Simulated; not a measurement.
# Rb₂MnF₅: which moments are parallel?

Rb₂MnF₅ in the tetragonal space group P4/mmm. Collinear spins, LDA. Arrows show the moments; their direction in space is only a way to draw them. Other atoms are drawn small. Thin lines mark a cell that repeats in the calculation.

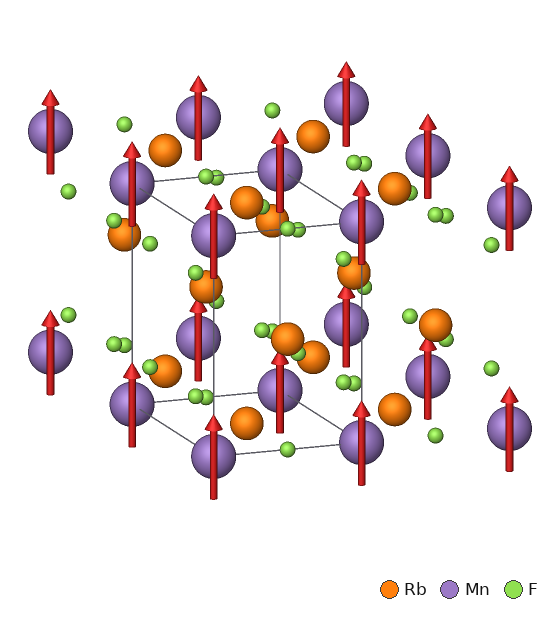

The Mn atoms carry 3.15 μB each, as the program attributes them to the atoms. Weaker moments, up to 0.12 μB on F, have no arrow. The cell that ran holds one such atom, so the moments of all Mn atoms are parallel by construction. Without a Hubbard U, LDA tends to make the moments of such a compound too small and may leave it a metal where the real one insulates. One run doesn't tell whether another order has a lower energy.

Measured cost: 26 s on 4 threads of Intel Xeon Platinum 8488C (Sapphire Rapids), shared host (SCF, LDA, spin-polarised, Rb2MnF5, 8 atoms, k-mesh 6×6×8, cutoff 420 eV).
